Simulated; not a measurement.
# Ti2C: under pressure, part 3 of 4

This session takes Ti2C and sets out to follow cell and modes under pressure.

DFT LDA, scalar-relativistic, plane waves, PAW.

## (5) Relaxing at 25 GPa

What is minimised here is the enthalpy; the energy can go up as the cell is squeezed.

input.yaml

```yaml
crystal:
  lattice:
    - [1.4943284989, 0.8627509611, 4.631381709]
    - [-1.4943284989, 0.8627509611, 4.631381709]
    - [0.0, -1.7255019222, 4.631381709]
  atoms:
    - { symbol: Ti, position: [0.2479531262, 0.2479531262, 0.2479531262] }
    - { symbol: Ti, position: [0.7520468738, 0.7520468738, 0.7520468738] }
    - { symbol: C, position: [0.5, 0.5, 0.5] }
basis:
  ecutwfc: 420
kpoints:
  mp_grid: { grid: [18, 18, 18] }
hamiltonian:
  xc: lda
scf:
  occupations: { method: fermi_dirac, width: 0.15 }
output:
  forces: true
  stress: true
  eigenvalues: true
  write_density: true
  write_potential: true
  elf: true
  volumetric_format: npy
relax:
  adjacent_minimum: "off"
  f_tol: 0.001
  max_steps: 60
  cell: { stress_tol: 0.02, p_target: 25.0 }
```

Command:

```bash
> dft run input.yaml --threads 1 --pin off --max-ram 3072MiB --backend cpu --events-out ev --progress --plain --runs-dir out
```

The log of the run:

```text
Warning: RAYON_NUM_THREADS=1 ignored (pool sized by the plan → 1); use --threads N
basis.fft_grid_basis auto: the FFT boxes are laid along the combinations [[1, -1, 0], [0, 1, 0], [0, -1, 1]] of the cell's own vectors, 2.989, 4.942 and 2.989 Å long. The dense box has 20×36×20 points. Along the cell's own vectors, as sized, it would have 36×36×36, 3.24 times as many. Of the 12 symmetry operations that the crystal satisfies within crystal.symmetry.tolerance (time reversal apart; of a slab, those that keep its plane) the dense box along the cell's own vectors carries 12, and the one as laid loses 8 of those. basis.fft_grid_basis: typed keeps the cell's own vectors: state it where this run's energies or levels are differenced outside the engine with another run's, or held beside a run that keeps those vectors. Those combinations have planes normal to reciprocal vector 3, as the cell's own vectors have. Each planar average written beside output.write_density, output.write_potential has a row for each plane of the box: 20. The volumetric files lie along those combinations, not along the cell's own vectors: a cube or XSF file states them, and fields.json those of NumPy files.
band count auto-derived: 19 (N_el = 28.0; filled up to band 14; 18 by the electrons, moments and atoms)
Engine: dft, x86_64-unknown-linux-gnu
Pseudopotentials: kind: paw
Pseudopotential: Ti, paw, valence charge 12, recommended cutoff 420 eV (normal), Ti.paw
Pseudopotential: C, paw, valence charge 4, recommended cutoff 420 eV (normal), C.paw
Functional definition: SPW92
  exchange = slater_x
  correlation = pw_c
Crystal: 3 atoms, lattice volume = 35.826 Å³
Basis set: ecut = 420 eV, 675 PW (Γ), FFT grids on a1−a2, a2, −a2+a3
Bands: 19, of which v1, the nominal top of the filled ones, is band 14 counted from 1 (13 counted from 0)
Symmetry: 12 space group operations
Space group: R-3m (ITA 166), of the structure as read, at distance tolerance 3.3e-5 Å
k-points: 580 of 5832
Non-local potential: Ti, projectors of the file, l = 0: 3, l = 1: 2, l = 2: 3, l = 3: 1
Non-local potential: C, projectors of the file, l = 0: 2, l = 1: 2, l = 2: 1
PAW form: soft (Blöchl's): semilocal exchange-correlation on the pseudo side does not see the compensation charge
PAW frozen core: Ti, regenerated for the run's functional, and the local potential with it (the file was generated under x = pbe(κ = 0.804, μ = 0.2195149727645171), c = pbe(β = 0.06672455060314922))
PAW frozen core: C, regenerated for the run's functional, and the local potential with it (the file was generated under x = pbe(κ = 0.804, μ = 0.2195149727645171), c = pbe(β = 0.06672455060314922))
PAW one-centre angular grid: Ti, 590 points (default); XC on 64 Gauss nodes
PAW one-centre angular grid: C, 110 points (default); XC on 64 Gauss nodes
Initial density: superposition of atomic densities (neutral atoms: chi_scale 0, normalization atom), corrected by the library's trained network
Initial wavefunctions: pseudopotential atomic-orbital guess
Functional: x = slater, c = lda
SCF iter   1: F=—  HF=-5145.765212 eV  |F-HF|=—  |Δ(HF+E_count)|=         —  Δρ=8.38e-3  dr2=1.43e-2  ethr=1.77e-3  ⟨swp⟩=4.5  Hψ=47170  notcnv=0
preconditioner: auto → Kerker (q_TF=auto, 2.618 Å⁻¹)  [metal: Δε(μ)=0.005 eV  Ē_g=5.926 eV  σ=0.150 eV  W_gap=0.01  n_scr=14 (ndim 8)  ℏωp=21.5 eV  f_vac=0.000  D(μ)=1.60/eV (n_scr^D=16)]
SCF iter   2: F=—  HF=-5145.762214 eV  |F-HF|=—  |Δ(HF+E_count)|=   3.00e-3  Δρ=4.68e-3  dr2=5.60e-3  ethr=5.11e-5  ⟨swp⟩=1.0  Hψ=15660  notcnv=0
SCF iter   3: F=—  HF=-5145.760998 eV  |F-HF|=—  |Δ(HF+E_count)|=   1.22e-3  Δρ=7.53e-4  dr2=3.19e-4  ethr=2.00e-5  ⟨swp⟩=2.1  Hψ=12918  notcnv=0
SCF iter   4: F=—  HF=-5145.760931 eV  |F-HF|=—  |Δ(HF+E_count)|=   6.78e-5  Δρ=2.35e-4  dr2=2.44e-5  ethr=1.14e-6  ⟨swp⟩=2.0  Hψ=13503  notcnv=0
SCF iter   5: F=—  HF=-5145.760923 eV  |F-HF|=—  |Δ(HF+E_count)|=   7.38e-6  Δρ=6.82e-5  dr2=2.65e-6  ethr=8.71e-8  ⟨swp⟩=2.0  Hψ=14601  notcnv=0
SCF iter   6: F=-5145.760923 eV  HF=-5145.760923 eV  |F-HF|=3.35e-8  |Δ(HF+E_count)|=   5.51e-7  Δρ=1.65e-5  dr2=7.76e-8  ethr=3.57e-10  ⟨swp⟩=5.6  Hψ=62947  notcnv=0
the search or the solves at the SCF's close seem to have found levels that the self-consistency loop had missed (the run counts 1). By its estimate they hold under 1e-12 electrons; where the run keeps them, the occupations were computed again with them
SCF 1 converged in 6 iterations: F = -5145.760923 eV  dr2 = 7.76e-8
relax step   1: F+E_penalty+E_count = -5145.76092270 eV  Δ(F+E_penalty+E_count) = +0.000e0 eV  max|allowed force component| = 3.758e-5 eV/Å  Δτ_max = 0.0000 Å  P = +7.999 GPa  Ω = 35.826 Å³  (6 SCF iters, dr2 threshold 1.00e-7 eV, accepted)
Crystal: 3 atoms, lattice volume = 32.123 Å³
Basis set: ecut = 420 eV, 639 PW (Γ), FFT grids on a1−a2, a2, −a2+a3
Initial density: handed on by an earlier stage of this run
Initial wavefunctions: those handed on with the density
iter 1 solved again at ethr=2.20e-4 eV; its pass at ethr=3.10e-3 eV (dr2=6.17e-2 eV) is discarded
SCF iter   1: F=—  HF=-5145.310007 eV  |F-HF|=—  |Δ(HF+E_count)|=         —  Δρ=1.08e-2  dr2=6.22e-2  ethr=2.20e-4  ⟨swp⟩=1.0  Hψ=69299  notcnv=0
preconditioner: auto → none  [metal: Δε(μ)=0.003 eV  Ē_g=6.257 eV  σ=0.150 eV  W_gap=0.01  n_scr=8 (ndim 8)  ℏωp=22.7 eV  f_vac=0.000  D(μ)=1.34/eV (n_scr^D=14)]
SCF iter   2: F=—  HF=-5145.294351 eV  |F-HF|=—  |Δ(HF+E_count)|=   1.57e-2  Δρ=4.85e-3  dr2=1.04e-2  ethr=2.20e-4  ⟨swp⟩=2.0  Hψ=18394  notcnv=0
SCF iter   3: F=—  HF=-5145.292260 eV  |F-HF|=—  |Δ(HF+E_count)|=   2.09e-3  Δρ=2.11e-3  dr2=5.85e-4  ethr=3.72e-5  ⟨swp⟩=2.0  Hψ=15787  notcnv=0
SCF iter   4: F=—  HF=-5145.292477 eV  |F-HF|=—  |Δ(HF+E_count)|=   2.17e-4  Δρ=6.32e-4  dr2=4.16e-5  ethr=2.09e-6  ⟨swp⟩=2.2  Hψ=15128  notcnv=0
SCF iter   5: F=—  HF=-5145.292517 eV  |F-HF|=—  |Δ(HF+E_count)|=   3.93e-5  Δρ=1.18e-4  dr2=2.30e-6  ethr=1.49e-7  ⟨swp⟩=2.0  Hψ=14608  notcnv=0
SCF iter   6: F=-5145.292518 eV  HF=-5145.292518 eV  |F-HF|=8.78e-9  |Δ(HF+E_count)|=   1.47e-6  Δρ=8.96e-6  dr2=1.29e-8  ethr=1.07e-9  ⟨swp⟩=9.1  Hψ=72773  notcnv=0
SCF 2 converged in 6 iterations: F = -5145.292518 eV  dr2 = 1.29e-8
relax step   2: F+E_penalty+E_count = -5145.29251800 eV  Δ(F+E_penalty+E_count) = +4.684e-1 eV  max|allowed force component| = 8.062e-1 eV/Å  Δτ_max = 0.0778 Å  P = +30.235 GPa  Ω = 32.123 Å³  energy of the carried Pulay correction = +5.110e-3 eV  (6 SCF iters, dr2 threshold 3.00e-7 eV, accepted)
Crystal: 3 atoms, lattice volume = 33.296 Å³
Basis set: ecut = 420 eV, 645 PW (Γ), FFT grids on a1−a2, a2, −a2+a3
iter 1 solved again at ethr=1.46e-4 eV; its pass at ethr=3.10e-3 eV (dr2=4.09e-2 eV) is discarded
SCF iter   1: F=—  HF=-5145.529285 eV  |F-HF|=—  |Δ(HF+E_count)|=         —  Δρ=6.68e-3  dr2=4.08e-2  ethr=1.46e-4  ⟨swp⟩=1.0  Hψ=68653  notcnv=0
preconditioner: auto → Kerker (q_TF=auto, 2.651 Å⁻¹)  [metal: Δε(μ)=0.001 eV  Ē_g=6.192 eV  σ=0.150 eV  W_gap=0.00  n_scr=14 (ndim 8)  ℏωp=22.3 eV  f_vac=0.000  D(μ)=1.39/eV (n_scr^D=14)]
SCF iter   2: F=—  HF=-5145.523485 eV  |F-HF|=—  |Δ(HF+E_count)|=   5.80e-3  Δρ=3.76e-3  dr2=1.48e-2  ethr=1.46e-4  ⟨swp⟩=1.0  Hψ=11024  notcnv=0
SCF iter   3: F=—  HF=-5145.519577 eV  |F-HF|=—  |Δ(HF+E_count)|=   3.91e-3  Δρ=8.51e-4  dr2=7.42e-4  ethr=5.29e-5  ⟨swp⟩=2.0  Hψ=13527  notcnv=0
SCF iter   4: F=—  HF=-5145.519369 eV  |F-HF|=—  |Δ(HF+E_count)|=   2.09e-4  Δρ=2.67e-4  dr2=1.97e-5  ethr=2.65e-6  ⟨swp⟩=2.0  Hψ=14339  notcnv=0
SCF iter   5: F=—  HF=-5145.519364 eV  |F-HF|=—  |Δ(HF+E_count)|=   4.61e-6  Δρ=7.31e-5  dr2=1.51e-6  ethr=7.03e-8  ⟨swp⟩=2.6  Hψ=18736  notcnv=0
SCF iter   6: F=-5145.519364 eV  HF=-5145.519364 eV  |F-HF|=3.09e-8  |Δ(HF+E_count)|=   3.42e-7  Δρ=1.42e-5  dr2=7.50e-8  ethr=1.07e-9  ⟨swp⟩=8.9  Hψ=72336  notcnv=0
SCF 3 converged in 6 iterations: F = -5145.519364 eV  dr2 = 7.50e-8
relax step   3: F+E_penalty+E_count = -5145.51936370 eV  Δ(F+E_penalty+E_count) = -2.268e-1 eV  max|allowed force component| = 7.235e-2 eV/Å  Δτ_max = 0.0399 Å  P = +23.490 GPa  Ω = 33.296 Å³  energy of the carried Pulay correction = +3.428e-3 eV  (6 SCF iters, dr2 threshold 3.00e-7 eV, accepted)
[... 12 lines left out ...]
relax step   4: F+E_penalty+E_count = -5145.50261569 eV  Δ(F+E_penalty+E_count) = +1.675e-2 eV  max|allowed force component| = 3.324e-2 eV/Å  Δτ_max = 0.0004 Å  P = +24.573 GPa  Ω = 33.182 Å³  energy of the carried Pulay correction = +3.592e-3 eV  (6 SCF iters, dr2 threshold 3.00e-7 eV, accepted)
[... 12 lines left out ...]
relax step   5: F+E_penalty+E_count = -5145.49718541 eV  Δ(F+E_penalty+E_count) = +5.430e-3 eV  max|allowed force component| = 4.623e-3 eV/Å  Δτ_max = 0.0011 Å  P = +25.024 GPa  Ω = 33.147 Å³  energy of the carried Pulay correction = +3.644e-3 eV  (6 SCF iters, dr2 threshold 3.00e-7 eV, accepted)
[... 12 lines left out ...]
relax step   6: F+E_penalty+E_count = -5145.49759089 eV  Δ(F+E_penalty+E_count) = -4.055e-4 eV  max|allowed force component| = 1.921e-3 eV/Å  Δτ_max = 0.0001 Å  P = +24.988 GPa  Ω = 33.149 Å³  energy of the carried Pulay correction = +3.640e-3 eV  (6 SCF iters, accepted)
[... 12 lines left out ...]
relax step   7: F+E_penalty+E_count = -5145.49742332 eV  Δ(F+E_penalty+E_count) = +1.676e-4 eV  max|allowed force component| = 2.381e-6 eV/Å  Δτ_max = 0.0000 Å  P = +25.000 GPa  Ω = 33.148 Å³  energy of the carried Pulay correction = +3.642e-3 eV  (6 SCF iters, accepted)
[... 10 lines left out ...]
relax step   8: F+E_penalty+E_count = -5145.49490813 eV  Δ(F+E_penalty+E_count) = +2.515e-3 eV  max|allowed force component| = 3.262e-4 eV/Å  Δτ_max = 0.0000 Å  P = +24.880 GPa  Ω = 33.148 Å³  stress off target by 1.27e-1 GPa  SCF on the basis re-selected at this cell (its energy is not comparable with the rows above)  (6 SCF iters)
[... 14 lines left out ...]
relax step   9: F+E_penalty+E_count = -5145.49245005 eV  Δ(F+E_penalty+E_count) = +2.458e-3 eV  max|allowed force component| = 1.885e-4 eV/Å  Δτ_max = 0.0002 Å  P = +24.999 GPa  Ω = 33.132 Å³  energy of the carried Pulay correction = +2.226e-5 eV  (6 SCF iters, accepted)
iter 1 solved again at ethr=1.55e-9 eV; its pass at ethr=3.10e-3 eV (dr2=4.33e-7 eV) is discarded
SCF iter   1: F=—  HF=-5145.492426 eV  |F-HF|=—  |Δ(HF+E_count)|=         —  Δρ=1.88e-6  dr2=2.14e-10  ethr=1.55e-9  ⟨swp⟩=3.0  Hψ=77041  notcnv=0
preconditioner: auto → Kerker (q_TF=auto, 2.653 Å⁻¹)  [metal: Δε(μ)=0.005 eV  Ē_g=6.178 eV  σ=0.150 eV  W_gap=0.01  n_scr=14 (ndim 8)  ℏωp=22.3 eV  f_vac=0.000  D(μ)=1.39/eV (n_scr^D=14)]
SCF iter   2: F=—  HF=-5145.492426 eV  |F-HF|=—  |Δ(HF+E_count)|=  6.37e-12  Δρ=1.00e-6  dr2=5.99e-11  ethr=1.00e-12  ⟨swp⟩=2.3  Hψ=19087  notcnv=0
SCF iter   3: F=—  HF=-5145.492426 eV  |F-HF|=—  |Δ(HF+E_count)|=  3.00e-11  Δρ=1.27e-7  dr2=5.09e-12  ethr=1.00e-12  ⟨swp⟩=1.8  Hψ=11828  notcnv=0
iter 4 did not close the SCF: its close was put off for the readings that it lacked (scf_convergence_deferred on its scf_iter line)
SCF iter   4: F=-5145.492426 eV  HF=-5145.492426 eV  |F-HF|=9.09e-13  |Δ(HF+E_count)|=    0.00e0  Δρ=4.49e-8  dr2=2.23e-13  ethr=1.00e-12  ⟨swp⟩=1.0  Hψ=11020  notcnv=0
iter 5 did not close the SCF: its close was put off for the readings that it lacked (scf_convergence_deferred on its scf_iter line)
SCF iter   5: F=-5145.492426 eV  HF=-5145.492426 eV  |F-HF|=9.09e-13  |Δ(HF+E_count)|=  1.82e-12  Δρ=1.03e-8  dr2=4.49e-14  ethr=1.00e-12  ⟨swp⟩=1.0  Hψ=11020  notcnv=0
iter 6 did not close the SCF: its close was put off for the readings that it lacked (scf_convergence_deferred on its scf_iter line)
SCF iter   6: F=-5145.492426 eV  HF=-5145.492426 eV  |F-HF|=9.09e-13  |Δ(HF+E_count)|=    0.00e0  Δρ=5.42e-9  dr2=1.32e-14  ethr=1.00e-12  ⟨swp⟩=1.0  Hψ=11020  notcnv=0
iter 7 did not close the SCF: its close was put off for the readings that it lacked (scf_convergence_deferred on its scf_iter line)
SCF iter   7: F=-5145.492426 eV  HF=-5145.492426 eV  |F-HF|=9.09e-13  |Δ(HF+E_count)|=  1.82e-12  Δρ=5.20e-10  dr2=5.62e-17  ethr=1.00e-12  ⟨swp⟩=1.0  Hψ=11020  notcnv=0
SCF iter   8: F=-5145.492426 eV  HF=-5145.492426 eV  |F-HF|=0.00e0  |Δ(HF+E_count)|=  9.09e-13  Δρ=1.30e-9  dr2=8.13e-16  ethr=1.00e-12  ⟨swp⟩=1.6  Hψ=24982  notcnv=0
SCF 10 converged in 8 iterations: F = -5145.492426 eV  dr2 = 8.13e-16
relax step  10: F+E_penalty+E_count = -5145.49242572 eV  Δ(F+E_penalty+E_count) = +2.433e-5 eV  max|allowed force component| = 1.956e-4 eV/Å  Δτ_max = 0.0000 Å  P = +24.998 GPa  Ω = 33.132 Å³  stress off target by 1.79e-3 GPa  SCF on the basis re-selected at this cell (its energy is not comparable with the rows above)  (8 SCF iters)
basis re-selected at this cell: Δ(F+E_penalty+E_count) = +2.433e-5 eV, ΔP = -0.001 GPa vs the last step (what re-selecting the basis moved, of the pressure what is left beyond the Pulay correction that the steps carried, after the strain that the cell walked since its last selection, with what the two solves' SCF thresholds leave and, on support functions, any second-order correction that the steps lacked; it is no measure of the basis error at this ecutwfc). This SCF's stress stands 1.79e-3 GPa from its target on what of the cell is left free (relax.cell.stress_tol is 2.00e-2 GPa) and its largest allowed force component is 1.96e-4 eV/Å (relax.f_tol is 1.00e-3 eV/Å): within both
SCF converged after 8 iterations
Free energy (F): -5145.492426 eV
Harris-Foulkes:  -5145.492426 eV  (|F-HF|=0.00e0)
Internal energy: -5145.384830 eV  (E = F + TS)
E sigma→0 (E₀):  -5145.438628 eV
Entropy (-TS):   -0.107596 eV (-35.865 meV/atom)
Fermi energy:    15.903750 eV
--- Per-component energies (eV) ---
  E_band       = -209.571189
  E_kinetic    = 648.603701
  E_local      = -1506.473619  (includes V_loc(G=0)·N_el)
  E_nonlocal   = 50.301130
  E_hartree    = 629.964842
  E_xc         = -247.106237
  E_vxc        = -310.553401  (∫ρ·V_xc dr)
  E_paw        = -2090.120741  (= ΣΔE_a)
  E_vpaw       = -351.378870  (= ΣTr[D̂ρ^β])
  E_aug_tail   = 0.000187  (compensation charges beyond the density's cutoff)
  E_ewald      = -2631.268826
  E_core_change = 0.714733  (= ΣΔE_core)
  E_smearing   = -0.107596  (= −TS)
  E_closure    = -0.000000  (closes the sum)
  Σ components = -5145.492426   (vs F -5145.492426, Δ=0.00e0)
--- Forces (eV/Å), atoms counted from 1 ---
  atom   1  Ti    -0.00000000    -0.00000000     0.00019558
  atom   2  Ti     0.00000000     0.00000000    -0.00019558
  atom   3  C     -0.00000000     0.00000000     0.00000000
  max |Σ_I F_I| component: 1.85e-17 eV/Å
--- Stress (GPa, compression-positive) ---
       24.998235       0.000000       0.000000
        0.000000      24.998235       0.000000
        0.000000       0.000000      24.998209
  P = ⅓ Tr σ = 24.9982 GPa (249.982 kbar)
--- Band table (eV; the first three rows and the last of 580) ---
  k-point 0: bands = ["-39.8063", "-39.5909", "-16.9373", "-16.0869", "-16.0869", "-15.9496", "-15.9496", "-15.9063", "4.3934", "10.6299", "13.2640", "13.2640", "14.4617", "16.4207", "16.4207", "17.1921", "18.3560", "18.3560", "19.6778"]
  k-point 1: bands = ["-39.8020", "-39.5898", "-16.9269", "-16.1040", "-16.0900", "-15.9697", "-15.9547", "-15.9113", "4.4488", "10.6968", "13.0659", "13.2822", "14.5921", "16.3618", "16.4604", "17.2212", "18.1743", "18.3640", "19.6598"]
  k-point 2: bands = ["-39.7895", "-39.5869", "-16.8962", "-16.1530", "-16.0990", "-16.0273", "-15.9694", "-15.9264", "4.6076", "10.8900", "12.6681", "13.3307", "14.7743", "16.1935", "16.5762", "17.2982", "17.7654", "18.4012", "19.6068"]
  k-point 579: bands = ["-39.7017", "-39.6976", "-16.4769", "-16.3972", "-16.0270", "-16.0270", "-16.0108", "-16.0108", "4.8678", "9.9049", "13.5636", "13.5636", "15.6152", "15.6643", "16.9070", "16.9070", "18.0573", "18.0573", "18.2312"]
--- Relaxed structure (8 steps of the walk, 8 accepted, 2 SCFs on fresh bases) ---
  F+E_penalty+E_count = -5145.49242572 eV   max|allowed force component| = 1.956e-4 eV/Å   (the final SCF, on the basis selected at the relaxed cell)
  cell:  # Å, volume = 33.1321 Å³
    - [1.4622741266374544, 0.8442443606431594, 4.473024205007111]
    - [-1.4622741266374544, 0.8442443606431594, 4.473024205007111]
    - [-1.3499270028195738e-33, -1.6884887212863189, 4.473024205007111]
  atoms:
    - { symbol: Ti, position: [0.2506042491719603, 0.2506042491719603, 0.2506042491719603] }
    - { symbol: Ti, position: [0.7493957508280398, 0.7493957508280398, 0.7493957508280398] }
    - { symbol: C, position: [0.5000000000000001, 0.5000000000000001, 0.5000000000000001] }
```

Run time: 4.8 min. Hardware: 1 thread of AMD EPYC 7R43 (Zen 3), shared host; peak memory 0.68 GiB.

Step by step:

| step | E - E(step 1) (eV/cell) | largest force component (eV/Å) | pressure (GPa) | volume (Å³) |
| --- | --- | --- | --- | --- |
| 1 | 0.0000 | 0.0000 | 8.00 | 35.83 |
| 2 | 0.4684 | 0.8062 | 30.23 | 32.12 |
| 3 | 0.2416 | 0.0723 | 23.49 | 33.30 |
| 4 | 0.2583 | 0.0332 | 24.57 | 33.18 |
| 5 | 0.2637 | 0.0046 | 25.02 | 33.15 |
| 6 | 0.2633 | 0.0019 | 24.99 | 33.15 |
| 7 | 0.2635 | 0.0000 | 25.00 | 33.15 |
| 8 | 0.2660 | 0.0003 | 24.88 | 33.15 |
| 9 | 0.2685 | 0.0002 | 25.00 | 33.13 |
| 10 | 0.2685 | 0.0002 | 25.00 | 33.13 |

Step 1 is the start. Steps 8, 10 each repeat the geometry before them on a plane-wave basis chosen anew, so the energy can jump there without any move.

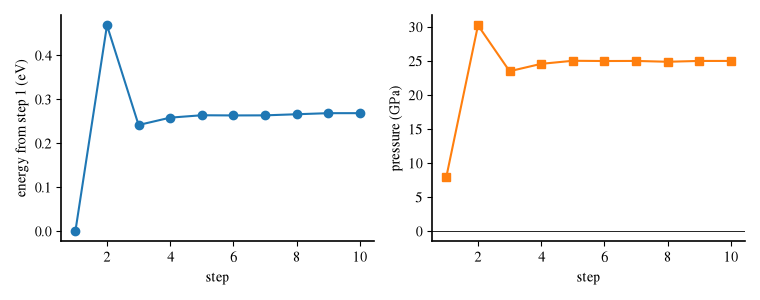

Energy and pressure along the relaxation.

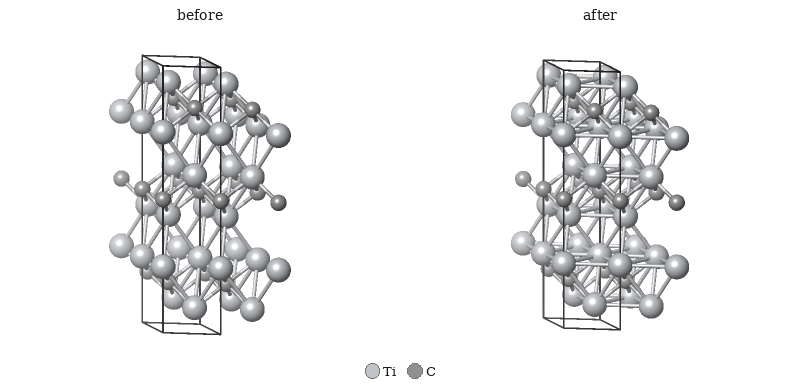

Before and after, at one scale.

Lengths and angles in the start's conventional setting:

«Before» is this run's own start.

|  | before | after | change |
| --- | --- | --- | --- |
| a (Å) | 2.989 | 2.925 | -2.1 % |
| b (Å) | 2.989 | 2.925 | -2.1 % |
| c (Å) | 13.894 | 13.419 | -3.4 % |
| volume (Å³/atom) | 11.94 | 11.04 | -7.5 % |
| shortest distance (Å) | 2.062 | 2.030 | -1.6 % |
| space group (0.01 Å) | R-3m | R-3m | same |

The run keeps the 12 symmetry operations of the start, so it could not have lowered the symmetry.

Axes a, b and c in the maps are those of this run's conventional cell (a, b, c = 2.925, 2.925, 13.419 Å).

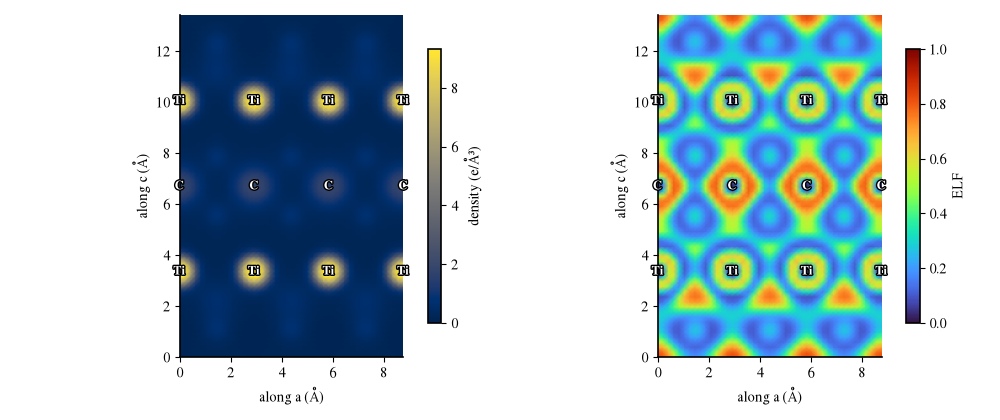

Density (left) and ELF (right) in a lattice plane of the grid's cell (edges 2.92 and 13.42 Å, at 0.000 of the third edge), which holds Ti and C. Only atoms in the plane are labelled. Both are smooth fields of the valence electrons: close to the nuclei they are not physical.

The highest ELF values outside the cores: 0.83 between the atoms, 2.0 Å from Ti; 0.80 beside C, off the lines to its neighbours, 0.8 Å from C; 0.80 in the shell around C, 0.6 Å from C.

[end of part 3 of 4]
